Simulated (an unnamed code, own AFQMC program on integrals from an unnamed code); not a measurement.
**BSiH₂ (doublet): AFQMC on the coupled-cluster ladder at scale of all distances = 1.326, cc-pVDZ**

Aim: compute BSiH₂ (doublet) with auxiliary-field quantum Monte Carlo on the same integrals as coupled cluster, and set the energies side by side.

Computed with the unnamed code, Gaussian basis, and an in-house AFQMC program on its integrals; all values are calculated. Level: cc-pVDZ, frozen cores.

The runs, in order: PBE (unrestricted); r2SCAN (unrestricted); PBE0 (unrestricted); B3LYP (unrestricted); wB97M-V (unrestricted); B2PLYP (unrestricted); CCSD(T) on UHF; CCSDT(Q) on UHF; Phaseless AFQMC, CISD trial on UHF; Phaseless AFQMC, single-determinant trial on UHF; CCSD(T) on ROHF; CCSDT(Q) on ROHF; Phaseless AFQMC, CISD trial on ROHF; Phaseless AFQMC, single-determinant trial on ROHF.

4 further runs of the same task are left out: 4 that didn't finish.

**1. What is computed**

The geometry derives from a PBE0/def2-TZVP stationary point (not a proven minimum). All distances are scaled together.

4 atoms, charge 0, spin multiplicity 2.

Atoms are counted from 1 here; the program's logs count them from 0.

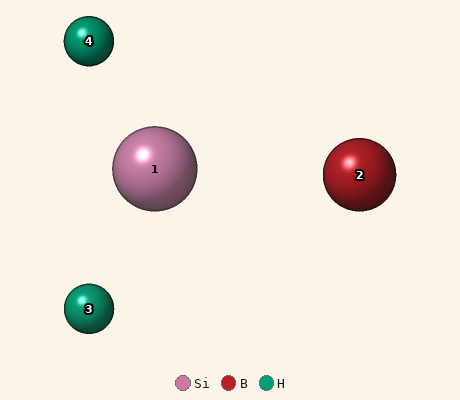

The geometry (silicon pink, boron red, hydrogen teal); atoms are numbered from 1 in the order of the file.

**2. PBE (unrestricted)**

The input, in.yaml:

```yaml
crystal:
  periodic: [false, false, false]
  atoms:
    - {symbol: Si, position_ang: [-0.112712, 0.000001, 0.655426]}
    - {symbol: B, position_ang: [0.117315, -0.000002, -1.925161]}
    - {symbol: H, position_ang: [0.941160, -1.600267, 1.193010]}
    - {symbol: H, position_ang: [0.941161, 1.600268, 1.193007]}
basis:
  gaussian: {orbitals: cc-pVDZ}
magnetization: {spin_polarized: true, initial_magnetization: 1}
hamiltonian: {xc: {name: PBE}}
output: {orbitals: {seedname: orbitals}}
```

The run is started by

```console
> dft run in.yaml --threads 1 --pin off --events-out ev --progress --plain --max-ram 1382MiB
```

Output:

```text
Functional definition: PBE
  name "PBE"
  cite "Perdew, Burke & Ernzerhof, Phys. Rev. Lett. 77, 3865 (1996) doi:10.1103/PhysRevLett.77.3865"
  parent pbe
  parameter kappa = 0.804
  parameter beta = 0.06672455060314922
  exchange = pbe_x(kappa = kappa, mu = beta*pi^2/3)
  correlation = pbe_c(beta = beta)
508 factors; their error is unknown
mean field evaluation 1: about -8572.2892 eV, gradient 8.4e0 eV
mean field evaluation 2: about -8517.9411 eV, gradient 7.4e1 eV
mean field evaluation 4: about -8573.2044 eV, gradient 3.0e0 eV
mean field evaluation 8: about -8573.3290 eV, gradient 8.1e-2 eV
mean field evaluation 16: about -8573.3080 eV, gradient 6.2e-4 eV
mean field evaluation 32: about -8571.2990 eV, gradient 2.4e0 eV
mean field evaluation 64: about -8572.3670 eV, gradient 9.2e-1 eV
mean field evaluation 96: about -8572.7653 eV, gradient 1.9e0 eV
mean field -8573.30802184 eV, -315.0632586058 hartree, gradient 3.2e-5 eV, S^2 0.785162; 11 other end points of the search recorded, 0 dependent functions left out
reference -8573.30805610 eV, -315.0632598649 hartree; 11, 10 occupied and 31, 32 virtual orbitals, 508 factors
Total energy: -8573.30805610 eV, -315.0632598649 hartree
```

Run time: 3.9 s. Hardware: 1 thread of Arm Neoverse V2, shared host.

From the report: ⟨S²⟩ of the determinant 0.785 (pure doublet: 0.75).

**3. r2SCAN (unrestricted)**

in.yaml: that of step 2 with these lines changed.

```diff
@@ -10,3 +10,2 @@
 magnetization: {spin_polarized: true, initial_magnetization: 1}
-hamiltonian: {xc: {name: PBE}}
-output: {orbitals: {seedname: orbitals}}
+hamiltonian: {xc: {name: r2SCAN}}
```

Launched as before.

Output:

```text
Functional definition: r2SCAN
  name "r2SCAN"
  cite "Furness, Kaplan, Ning, Perdew & Sun, J. Phys. Chem. Lett. 11, 8208 (2020) doi:10.1021/acs.jpclett.0c02405"
  cite "Furness, Kaplan, Ning, Perdew & Sun, J. Phys. Chem. Lett. 11, 9248 (2020) doi:10.1021/acs.jpclett.0c03077"
  parent r2scan
  parameter k0 = 0.174
  parameter k1 = 0.065
  parameter a1 = 4.9479
  exchange = r2scan_x(k0 = k0, k1 = k1, a1 = a1)
  correlation = r2scan_c
508 factors; their error is unknown
mean field evaluation 1: about -8576.1059 eV, gradient 7.9e0 eV
mean field evaluation 2: about -8540.2301 eV, gradient 6.4e1 eV
mean field evaluation 4: about -8577.0671 eV, gradient 1.3e0 eV
mean field evaluation 8: about -8577.1121 eV, gradient 1.9e-1 eV
mean field evaluation 16: about -8577.0946 eV, gradient 2.8e-3 eV
mean field evaluation 32: about -8576.1495 eV, gradient 1.8e0 eV
mean field -8577.09455197 eV, -315.2024110215 hartree, gradient 2.2e-5 eV, S^2 0.864700; 6 other end points of the search recorded, 0 dependent functions left out
reference -8577.09456270 eV, -315.2024114156 hartree; 11, 10 occupied and 31, 32 virtual orbitals, 508 factors
Total energy: -8577.09456270 eV, -315.2024114156 hartree
```

Run time: 6 s. Hardware: 1 thread of Arm Neoverse V2, shared host.

From the report: ⟨S²⟩ of the determinant 0.865 (pure doublet: 0.75).

**4. PBE0 (unrestricted)**

in.yaml: that of step 3 with these lines changed.

```diff
@@ -10,2 +10,3 @@
 magnetization: {spin_polarized: true, initial_magnetization: 1}
-hamiltonian: {xc: {name: r2SCAN}}
+hamiltonian: {xc: {name: PBE0}}
+output: {orbitals: {seedname: orbitals}}
```

Launched as before.

Output, cut to the lines that bear on the results:

```text
Functional definition: PBE0
  name "PBE0"
  cite "Adamo & Barone, J. Chem. Phys. 110, 6158 (1999) doi:10.1063/1.478522"
  cite "Perdew, Burke & Ernzerhof, Phys. Rev. Lett. 77, 3865 (1996) doi:10.1103/PhysRevLett.77.3865"
  parent pbe
[...]
406 factors; integrals over basis functions are off by at most 1.3e-3 eV
[...]
mean field -8573.92353453 eV, -315.0858782799 hartree, gradient 3.5e-5 eV, S^2 0.839732; 5 other end points of the search recorded, 0 dependent functions left out
reference -8573.92356028 eV, -315.0858792262 hartree; 11, 10 occupied and 31, 32 virtual orbitals, 406 factors
Total energy: -8573.92356028 eV, -315.0858792262 hartree
```

It took 1.7 s on 1 thread of Arm Neoverse V2, shared host.

From the report: ⟨S²⟩ of the determinant 0.840 (pure doublet: 0.75).

**5. B3LYP (unrestricted)**

in.yaml: that of step 4 with these lines changed.

```diff
@@ -10,3 +10,2 @@
 magnetization: {spin_polarized: true, initial_magnetization: 1}
-hamiltonian: {xc: {name: PBE0}}
-output: {orbitals: {seedname: orbitals}}
+hamiltonian: {xc: {name: B3LYP}}
```

Launched as before.

Output, cut to the lines that bear on the results:

```text
Functional definition: B3LYP
  name "B3LYP"
  cite "Stephens, Devlin, Chabalowski & Frisch, J. Phys. Chem. 98, 11623 (1994) doi:10.1021/j100096a001"
  cite "Becke, Phys. Rev. A 38, 3098 (1988) doi:10.1103/PhysRevA.38.3098"
  cite "Lee, Yang & Parr, Phys. Rev. B 37, 785 (1988) doi:10.1103/PhysRevB.37.785"
  cite "Vosko, Wilk & Nusair, Can. J. Phys. 58, 1200 (1980) doi:10.1139/p80-159"
[...]
406 factors; integrals over basis functions are off by at most 1.3e-3 eV
[...]
mean field -8579.17115070 eV, -315.2787246171 hartree, gradient 3.2e-5 eV, S^2 0.804217; 3 other end points of the search recorded, 0 dependent functions left out
reference -8579.17138537 eV, -315.2787332410 hartree; 11, 10 occupied and 31, 32 virtual orbitals, 406 factors
Total energy: -8579.17138537 eV, -315.2787332410 hartree
```

Wall time 1.5 s (1 thread of Arm Neoverse V2, shared host).

From the report: ⟨S²⟩ of the determinant 0.804 (pure doublet: 0.75).

**6. wB97M-V (unrestricted)**

in.yaml: that of step 5 with these lines changed.

```diff
@@ -10,2 +10,3 @@
 magnetization: {spin_polarized: true, initial_magnetization: 1}
-hamiltonian: {xc: {name: B3LYP}}
+hamiltonian: {xc: {name: wB97M-V}}
+output: {orbitals: {seedname: orbitals}}
```

Launched as before.

Output, cut to the lines that bear on the results:

```text
Functional definition: wB97M-V
  name "wB97M-V"
  cite "Mardirossian & Head-Gordon, J. Chem. Phys. 144, 214110 (2016) doi:10.1063/1.4952647"
  cite "Becke, J. Chem. Phys. 107, 8554 (1997) doi:10.1063/1.475007"
  cite "Vydrov & Van Voorhis, J. Chem. Phys. 133, 244103 (2010) doi:10.1063/1.3521275"
  # Of w^i u^j: cxij and so on, Table III.
[...]
  gx(w, u) = 1 - cx + cx01*u + cx10*w
  gss(w, u) = css00 + css04*u^4 + css10*w + css20*w^2 + css43*w^4*u^3
  gos(w, u) = cos00 + cos10*w + (cos20 + cos21*u)*w^2 + (cos60 + cos61*u)*w^6
[...]
      + integral(e_c_pw_mod_opposite_spin*gos(b97_w_opposite, b97_u_opposite)) + vv10(b, c)
406 factors; integrals over basis functions are off by at most 1.3e-3 eV
149 factors; integrals over basis functions are off by at most 1.3e-5 eV
[...]
mean field -8577.11112576 eV, -315.2030200971 hartree, gradient 3.6e-5 eV, S^2 0.778220; 4 other end points of the search recorded, 0 dependent functions left out
reference -8577.11116268 eV, -315.2030214536 hartree; 11, 10 occupied and 31, 32 virtual orbitals, 406 factors
Total energy: -8577.11116268 eV, -315.2030214536 hartree
```

It took 6.5 s on 1 thread of Arm Neoverse V2, shared host.

From the report: ⟨S²⟩ of the determinant 0.778 (pure doublet: 0.75).

**7. B2PLYP (unrestricted)**

in.yaml: that of step 6 with these lines changed.

```diff
@@ -10,3 +10,3 @@
 magnetization: {spin_polarized: true, initial_magnetization: 1}
-hamiltonian: {xc: {name: wB97M-V}}
-output: {orbitals: {seedname: orbitals}}
+hamiltonian: {xc: {name: B2PLYP}}
+correlation: {electrons: outside_noble_gas}
```

The command is unchanged.

Output, cut to the lines that bear on the results:

```text
Functional definition: B2PLYP
  name "B2PLYP"
  cite "Grimme, J. Chem. Phys. 124, 034108 (2006) doi:10.1063/1.2148954"
  cite "Becke, Phys. Rev. A 38, 3098 (1988) doi:10.1103/PhysRevA.38.3098"
  cite "Lee, Yang & Parr, Phys. Rev. B 37, 785 (1988) doi:10.1103/PhysRevB.37.785"
[...]
406 factors; integrals over basis functions are off by at most 1.3e-3 eV
[...]
mean field -8572.49488087 eV, -315.0333762261 hartree, gradient 5.3e-6 eV, S^2 0.880900; 6 other end points of the search recorded, 0 dependent functions left out
6 core orbitals not correlated: weight in the atoms' cores, before any rotation towards them, 1.000 or more for the frozen orbitals, at most 0.000 for the correlated occupied ones
reference -8572.49502991 eV, -315.0333817034 hartree; 5, 4 occupied and 31, 32 virtual orbitals, 406 factors
second order -5.14446503 eV of doubles, -0.00000000 eV of singles
Total energy: -8573.88403547 eV, -315.0844267162 hartree
```

It took 2.6 s on 1 thread of Arm Neoverse V2, shared host.

From the report: ⟨S²⟩ of the determinant 0.881 (pure doublet: 0.75).

**8. CCSD(T) on UHF**

in.yaml: that of step 7 with these lines changed.

```diff
@@ -10,3 +10,2 @@
 magnetization: {spin_polarized: true, initial_magnetization: 1}
-hamiltonian: {xc: {name: B2PLYP}}
-correlation: {electrons: outside_noble_gas}
+correlation: {method: ccsd_t, electrons: outside_noble_gas, hamiltonian_folder: ham}
```

Launched as before.

Output, cut to the lines that bear on the results:

```text
Functional definition: HF
  name "HF"
  cite "Fock, Z. Phys. 61, 126 (1930) doi:10.1007/BF01340294"
  parent pbe
[...]
406 factors; integrals over basis functions are off by at most 1.3e-3 eV
[...]
mean field -8558.07690082 eV, -314.5035252324 hartree, gradient 3.1e-6 eV, S^2 1.083253; 24 other end points of the search recorded, 0 dependent functions left out
determinant -8558.07690082 eV, -314.5035252324 hartree, with singles and doubles -8563.23306993 eV, -314.6930109519 hartree
determinant -8557.65028005 eV, -314.4878472083 hartree, with singles and doubles -8562.79948596 eV, -314.6770770351 hartree
determinant -8557.63577168 eV, -314.4873140354 hartree, with singles and doubles -8562.99940775 eV, -314.6844240252 hartree
determinant -8557.50622035 eV, -314.4825531119 hartree, with singles and doubles -8562.29748962 eV, -314.6586290098 hartree
[...]
determinant -8558.07690082 eV, -314.5035252324 hartree, with singles and doubles -8563.26092040 eV, -314.6940344380 hartree
determinant -8557.65028005 eV, -314.4878472083 hartree, with singles and doubles -8563.02642994 eV, -314.6854170726 hartree
determinant -8557.63577168 eV, -314.4873140354 hartree, with singles and doubles -8563.13984144 eV, -314.6895848683 hartree
6 core orbitals not correlated: weight in the atoms' cores, before any rotation towards them, 1.000 or more for the frozen orbitals, at most 0.000 for the correlated occupied ones
reference -8558.07690082 eV, -314.5035252324 hartree; 5, 4 occupied and 31, 32 virtual orbitals, 406 factors
second order -3.59479281 eV of doubles, -0.00000000 eV of singles
cycle   1  -5.18401706 eV  change    2.5e-6 eV  update   4.3e-6
[...]
cycle   3  -5.18400861 eV  change    5.3e-6 eV  update   2.6e-6
perturbative correction -0.22520838 eV, -0.0082762555 hartree
Total energy: -8563.48611781 eV, -314.7023102903 hartree
```

Wall time 6.5 s (1 thread of Arm Neoverse V2, shared host).

From the report: ⟨S²⟩ of the determinant 1.083 (pure doublet: 0.75); correlation -5.4092 eV; T1 0.067; largest double amplitude 0.09.

This run also writes the integrals to the folder ham.

**9. CCSDT(Q) on UHF**

in.yaml: that of step 8 with these lines changed.

```diff
@@ -10,2 +10,2 @@
 magnetization: {spin_polarized: true, initial_magnetization: 1}
-correlation: {method: ccsd_t, electrons: outside_noble_gas, hamiltonian_folder: ham}
+correlation: {method: ccsdt_q, electrons: outside_noble_gas}
```

Launched as before.

Output, cut to the lines that bear on the results:

```text
Functional definition: HF
  name "HF"
  cite "Fock, Z. Phys. 61, 126 (1930) doi:10.1007/BF01340294"
  parent pbe
[...]
785 factors; integrals over basis functions are off by at most 1.8e-7 eV
[...]
mean field -8558.07691527 eV, -314.5035257634 hartree, gradient 2.4e-6 eV, S^2 1.083260; 24 other end points of the search recorded, 0 dependent functions left out
determinant -8558.07691527 eV, -314.5035257634 hartree, with singles and doubles -8563.23309708 eV, -314.6930119497 hartree
determinant -8557.65030194 eV, -314.4878480126 hartree, with singles and doubles -8562.79951720 eV, -314.6770781830 hartree
determinant -8557.63579184 eV, -314.4873147762 hartree, with singles and doubles -8562.99944592 eV, -314.6844254280 hartree
determinant -8557.50624476 eV, -314.4825540087 hartree, with singles and doubles -8562.29753266 eV, -314.6586305917 hartree
[...]
determinant -8558.07691527 eV, -314.5035257634 hartree, with singles and doubles -8563.26094941 eV, -314.6940355041 hartree
determinant -8557.65030194 eV, -314.4878480126 hartree, with singles and doubles -8563.02646373 eV, -314.6854183142 hartree
determinant -8557.63579184 eV, -314.4873147762 hartree, with singles and doubles -8563.13987679 eV, -314.6895861675 hartree
6 core orbitals not correlated: weight in the atoms' cores, before any rotation towards them, 1.000 or more for the frozen orbitals, at most 0.000 for the correlated occupied ones
reference -8558.07691527 eV, -314.5035257634 hartree; 5, 4 occupied and 31, 32 virtual orbitals, 785 factors
second order -3.59485425 eV of doubles, -0.00000000 eV of singles
cycle   1  -4.43001157 eV  change   -8.4e-1 eV  update   1.2e-1
[...]
cycle  35  -5.49863125 eV  change   -7.8e-7 eV  update   7.4e-7
perturbative correction -0.02111003 eV, -0.0007757794 hartree
Total energy: -8563.59665656 eV, -314.7063725142 hartree
```

Run time: 23 s. Hardware: 1 thread of Arm Neoverse V2, shared host; peak memory 0.25 GiB.

From the report: ⟨S²⟩ of the determinant 1.083 (pure doublet: 0.75); correlation -5.5197 eV; T1 0.074; largest double amplitude 0.11.

**10. Phaseless AFQMC, CISD trial on UHF**

It reads the integrals that the CCSD(T) run on this determinant wrote.

The run is started by

```console
> afqmc ham --method phaseless --trial cisd --walkers 60 --populations 1 --least-time 40 --time-step 0.005 --steps-per-block 50 --equilibration-blocks 40 --max-blocks 300 --target-error 0.00072 --factor-cut 1e-05 --start spin_pure --seed 7844 --release-times 0.24,0.51,0.99,1.62,2.4 --release-step 0.03 --release-every 4 --taylor-order 6
```

Output:

```text
orbitals 36  electrons 5 4  factors 255 of 406
reference energy -314.50352523 Eh
CCSD correlation -0.19050788 Eh in 23 cycles, weight of the determinant in the CISD state 0.7604
energy of the start -314.678600 Eh
 block  time / (1/Eh)  mean weight  energy / Eh
     1     0.250  1.0005  -314.681255
     2     0.500  1.0002  -314.685036
     3     0.750  0.9996  -314.688724
     4     1.000  1.0011  -314.689731
     5     1.250  0.9988  -314.690240
     6     1.500  0.9991  -314.694340
     7     1.750  1.0013  -314.695280
     8     2.000  1.0014  -314.697438
     9     2.250  1.0022  -314.697021
    10     2.500  0.9996  -314.699015
    13     3.250  1.0001  -314.701864
    19     4.750  1.0011  -314.705275
    25     6.250  0.9998  -314.703737
    31     7.750  0.9993  -314.710583
    37     9.250  0.9995  -314.722548
    43    10.750  1.0011  -314.703407
    49    12.250  1.0006  -314.696646
    55    13.750  1.0004  -314.707132
    61    15.250  1.0005  -314.707425
    67    16.750  0.9998  -314.701171
    73    18.250  1.0004  -314.703224
    79    19.750  0.9979  -314.704563
    85    21.250  0.9989  -314.719882
    91    22.750  0.9999  -314.710133
    97    24.250  1.0028  -314.699237
   103    25.750  0.9989  -314.710602
   109    27.250  0.9979  -314.716970
   115    28.750  1.0018  -314.705368
   121    30.250  1.0010  -314.701743
   127    31.750  1.0012  -314.701891
   133    33.250  0.9985  -314.706495
   139    34.750  0.9996  -314.703363
   145    36.250  1.0002  -314.721119
   151    37.750  1.0024  -314.708075
   157    39.250  0.9997  -314.699745
   163    40.750  1.0008  -314.699640
   169    42.250  1.0019  -314.703511
   175    43.750  1.0002  -314.705617
   181    45.250  0.9996  -314.700818
   187    46.750  0.9997  -314.706456
   193    48.250  1.0017  -314.709328
   199    49.750  1.0020  -314.705435
   205    51.250  1.0001  -314.706656
   211    52.750  0.9972  -314.701526
   217    54.250  0.9997  -314.703683
   223    55.750  0.9996  -314.706644
   229    57.250  1.0041  -314.704872
   235    58.750  1.0013  -314.698315
   241    60.250  0.9994  -314.700912
   247    61.750  0.9997  -314.706913
blocks merged  error / Eh  count
     1  0.000429  210
     2  0.000521  105
     4  0.000637  52
     8  0.000719  26
    16  0.000862  13
released: time / (1/Eh)  energy / Eh  error  mean overlap
  0.24  -314.704948  0.000782  0.9892
  0.51  -314.705544  0.000808  0.9741
  0.99  -314.705034  0.000687  0.9836
  1.62  -314.705930  0.000979  0.9657
  2.40  -314.706363  0.001055  0.9478
energy -314.705331 +/- 0.000719 Eh
```

Energy -8563.5683 ± 0.0196 eV. Caveats: constraint bias not in the error.

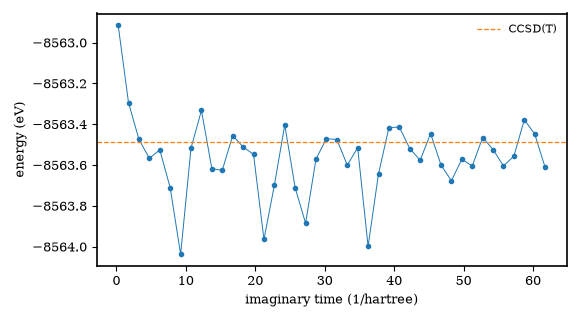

Block energies along the walk.

**11. Phaseless AFQMC, single-determinant trial on UHF**

It reads the integrals that the CCSD(T) run on this determinant wrote.

The run is started by

```console
> afqmc ham --method phaseless --trial hf --walkers 120 --populations 1 --least-time 40 --time-step 0.005 --steps-per-block 20 --equilibration-blocks 160 --max-blocks 600 --target-error 0.00216 --factor-cut 1e-05 --start spin_pure --seed 1074 --taylor-order 6
```

Output:

```text
orbitals 36  electrons 5 4  factors 255 of 406
reference energy -314.50352523 Eh
CCSD correlation -0.19050788 Eh in 23 cycles, weight of the determinant in the CISD state 0.7604
energy of the start -314.507973 Eh
 block  time / (1/Eh)  mean weight  energy / Eh
     1     0.100  1.0005  -314.532050
     2     0.200  1.0007  -314.551279
     3     0.300  0.9994  -314.566068
     4     0.400  1.0020  -314.582500
     5     0.500  1.0016  -314.598415
     6     0.600  1.0013  -314.607954
     7     0.700  0.9997  -314.621434
     8     0.800  1.0003  -314.632745
     9     0.900  1.0001  -314.639124
    10     1.000  1.0011  -314.644774
    15     1.500  1.0010  -314.652654
    29     2.900  0.9996  -314.669415
    43     4.300  1.0008  -314.687783
    57     5.700  1.0010  -314.678324
    71     7.100  1.0008  -314.688292
    85     8.500  0.9999  -314.692459
    99     9.900  1.0006  -314.725609
   113    11.300  0.9995  -314.698837
   127    12.700  1.0007  -314.702849
   141    14.100  1.0000  -314.672949
   155    15.500  0.9994  -314.708891
   169    16.900  0.9984  -314.693457
   183    18.300  0.9999  -314.688086
   197    19.700  0.9997  -314.708568
   211    21.100  1.0001  -314.696046
   225    22.500  1.0005  -314.693251
   239    23.900  0.9994  -314.697542
   253    25.300  0.9992  -314.686730
   267    26.700  1.0023  -314.693111
   281    28.100  0.9994  -314.705168
   295    29.500  0.9991  -314.699698
   309    30.900  0.9992  -314.717436
   323    32.300  1.0009  -314.700243
   337    33.700  0.9995  -314.722475
   351    35.100  1.0007  -314.692510
   365    36.500  1.0018  -314.698155
   379    37.900  1.0007  -314.739706
   393    39.300  1.0004  -314.697661
   407    40.700  0.9994  -314.679688
   421    42.100  1.0013  -314.700546
   435    43.500  1.0005  -314.722200
   449    44.900  1.0005  -314.720823
   463    46.300  1.0011  -314.696976
   477    47.700  0.9984  -314.681142
   491    49.100  0.9997  -314.712961
   505    50.500  1.0007  -314.701673
   519    51.900  1.0012  -314.683501
   533    53.300  1.0017  -314.725648
   547    54.700  1.0010  -314.692425
   561    56.100  1.0005  -314.704334
blocks merged  error / Eh  count
     1  0.000814  410
     2  0.001098  205
     4  0.001480  102
     8  0.001873  51
    16  0.002082  25
    32  0.001488  12
energy -314.702146 +/- 0.002082 Eh
```

Energy -8563.4816 ± 0.0567 eV. Caveats: constraint bias not in the error.

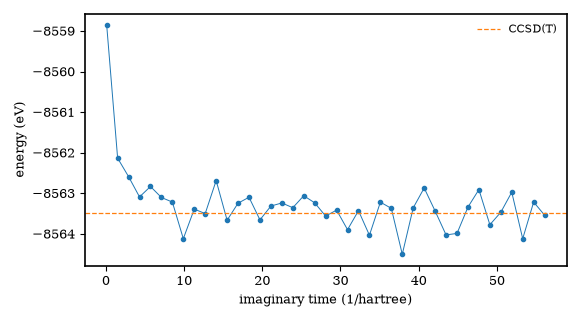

Block energies along the walk.

(Part 1 of 2 ends here.)
